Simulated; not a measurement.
## Single-point calculation, with input and output: C₃H₇InS

C₃H₇InS, computed with RKS CAM-B3LYP/def2-SVP.

The geometry comes from this level: PBE0-D4/def2-TZVP. Figures and captions count atoms from 1; the log counts them from 0 in places.

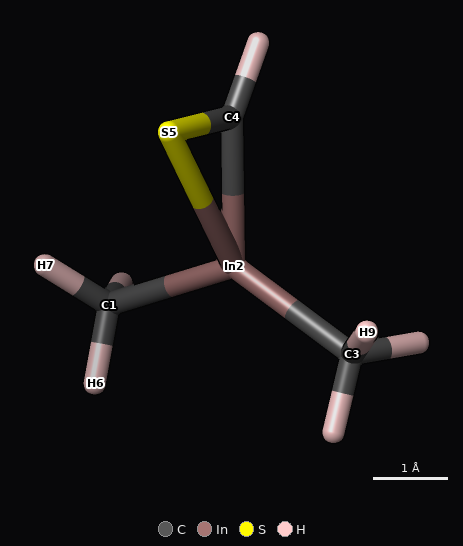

*The input geometry (stick view, seen at a tilt; atoms are numbered from 1 in the order of the input). Sticks mark near contacts.*

Bond lengths as drawn: C–H 1.09 Å, C–In 2.15 to 2.17 Å, C–S 1.63 Å and In–S 2.93 Å.

### Input
```yaml
crystal:
  periodic: [false, false, false]
  atoms:
    - {symbol: C, position_ang: [-2.121340, -0.022790, 0.261942]}
    - {symbol: In, position_ang: [-0.006594, -0.132041, -0.097788]}
    - {symbol: C, position_ang: [1.605698, -0.840180, 1.132076]}
    - {symbol: C, position_ang: [0.638539, 0.862292, -1.919438]}
    - {symbol: S, position_ang: [0.836786, 2.374550, -1.358266]}
    - {symbol: H, position_ang: [-2.345696, -0.093991, 1.326065]}
    - {symbol: H, position_ang: [-2.500337, 0.923889, -0.124815]}
    - {symbol: H, position_ang: [-2.629245, -0.836842, -0.258786]}
    - {symbol: H, position_ang: [2.447793, -0.152842, 1.043904]}
    - {symbol: H, position_ang: [1.306160, -0.912217, 2.177526]}
    - {symbol: H, position_ang: [1.927627, -1.825906, 0.790815]}
    - {symbol: H, position_ang: [0.840608, 0.656088, -2.973236]}
basis:
  gaussian: {orbitals: def2-SVP, final_grid: {core_spheres: 20, valence_spheres: 16, degree: 47}, nuclear_model: gaussian}
hamiltonian: {xc: {name: CAM-B3LYP}}
output: {forces: true}
```

Machine: 4 threads of Intel Xeon @ 2.50GHz, 15 GiB of memory available, shared host.

Run as:
```bash
dft run in.yaml --threads 4 --pin off --events-out ev --progress --plain --max-ram 10444MiB
```

### Log
```
Functional definition: CAM-B3LYP
  name "CAM-B3LYP"
  cite "Yanai, Tew & Handy, Chem. Phys. Lett. 393, 51 (2004) doi:10.1016/j.cplett.2004.06.011"
  cite "Iikura, Tsuneda, Yanai & Hirao, J. Chem. Phys. 115, 3540 (2001) doi:10.1063/1.1383587"
  cite "Becke, Phys. Rev. A 38, 3098 (1988) doi:10.1103/PhysRevA.38.3098"
  cite "Lee, Yang & Parr, Phys. Rev. B 37, 785 (1988) doi:10.1103/PhysRevB.37.785"
  cite "Vosko, Wilk & Nusair, Can. J. Phys. 58, 1200 (1980) doi:10.1139/p80-159"
  parameter alpha = 0.19
  parameter beta = 0.46
  parameter omega = 0.33/bohr
  parameter ac = 0.81
  # Exact exchange under (alpha + beta erf(omega r))/r, Becke's under what is left of 1/r.
  exchange = (1 - alpha - beta)*b88_x + beta*b88_x_sr(omega) + alpha*exact_x + beta*exact_x_lr(omega)
  correlation = (1 - ac)*vwn5_c + ac*lyp_c
1304 factors; integrals over basis functions are off by at most 1.4e-3 eV
378 factors; integrals over basis functions are off by at most 6.5e-6 eV
mean field evaluation 1: about -19216.5860 eV, gradient 5.6e1 eV
mean field evaluation 2: about -19216.8774 eV, gradient 5.4e1 eV
mean field evaluation 4: about -19224.4508 eV, gradient 3.0e0 eV
mean field evaluation 8: about -19224.6026 eV, gradient 1.3e-1 eV
mean field evaluation 16: about -19224.6027 eV, gradient 5.9e-5 eV
mean field -19224.60273167 eV, -706.4911194853 hartree, gradient 5.9e-5 eV, S^2 0.000000; 0 other end points of the search recorded, 0 dependent functions left out
the calculation of the forces begins
reference -19224.60287518 eV, -706.4911247590 hartree; 31, 31 occupied and 90, 90 virtual orbitals, 1304 factors
Total energy: -19224.60287518 eV, -706.4911247590 hartree
Atom 0 at    -2.121340    -0.022790     0.261942 Å, force     0.209699    -0.021351    -0.013364 eV/Å
Atom 1 at    -0.006594    -0.132041    -0.097788 Å, force    -0.026941    -0.104852     0.017800 eV/Å
Atom 2 at     1.605698    -0.840180     1.132076 Å, force    -0.175072     0.059667    -0.099590 eV/Å
Atom 3 at     0.638539     0.862292    -1.919438 Å, force    -0.040637    -0.043529     0.117578 eV/Å
Atom 4 at     0.836786     2.374550    -1.358266 Å, force     0.059241     0.288689     0.020916 eV/Å
Atom 5 at    -2.345696    -0.093991     1.326065 Å, force    -0.083801    -0.013415     0.274590 eV/Å
Atom 6 at    -2.500337     0.923889    -0.124815 Å, force    -0.118959     0.237162    -0.092005 eV/Å
Atom 7 at    -2.629245    -0.836842    -0.258786 Å, force    -0.145224    -0.206407    -0.130343 eV/Å
Atom 8 at     2.447793    -0.152842     1.043904 Å, force     0.231593     0.164200    -0.006350 eV/Å
Atom 9 at     1.306160    -0.912217     2.177526 Å, force    -0.055532    -0.021833     0.278227 eV/Å
Atom 10 at     1.927627    -1.825906     0.790815 Å, force     0.094706    -0.256670    -0.079101 eV/Å
Atom 11 at     0.840608     0.656088    -2.973236 Å, force     0.050926    -0.081662    -0.288357 eV/Å
Dipole moment:    -0.075028    -0.366837    -0.023096 e Å
```

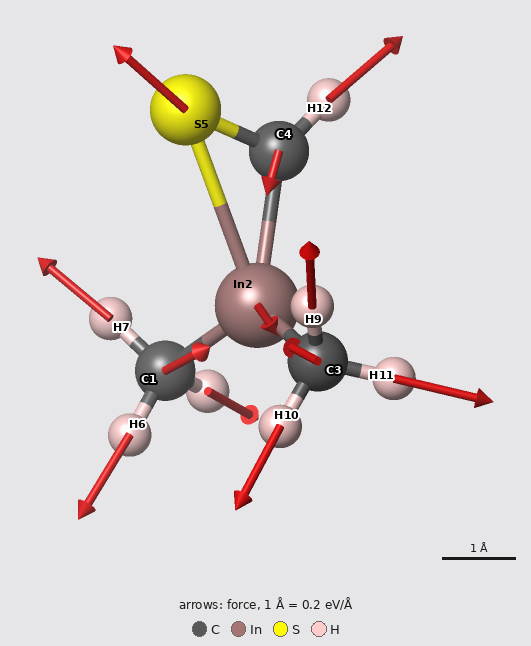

*Forces on the atoms as red arrows (ball-and-stick view, seen at a tilt; atoms are numbered from 1 in the order of the input).*

The largest act on H12 (0.30 eV/Å); S5 (0.30 eV/Å); H6 (0.29 eV/Å); H7, H8, H9, H10, H11 (0.28 eV/Å), among others. The geometry is not a stationary point of this energy.

### Summary

| quantity | value |
| --- | --- |
| outcome | converged |
| total energy | −19224.6029 eV |
| SCF solution under orbital rotations | stable |
| largest force (length of the vector) | 0.304 eV/Å |
| dipole moment | 1.80 D |
| wall time | 3.9 s (CPU time 14 s) |
| peak memory | 0.38 GiB |
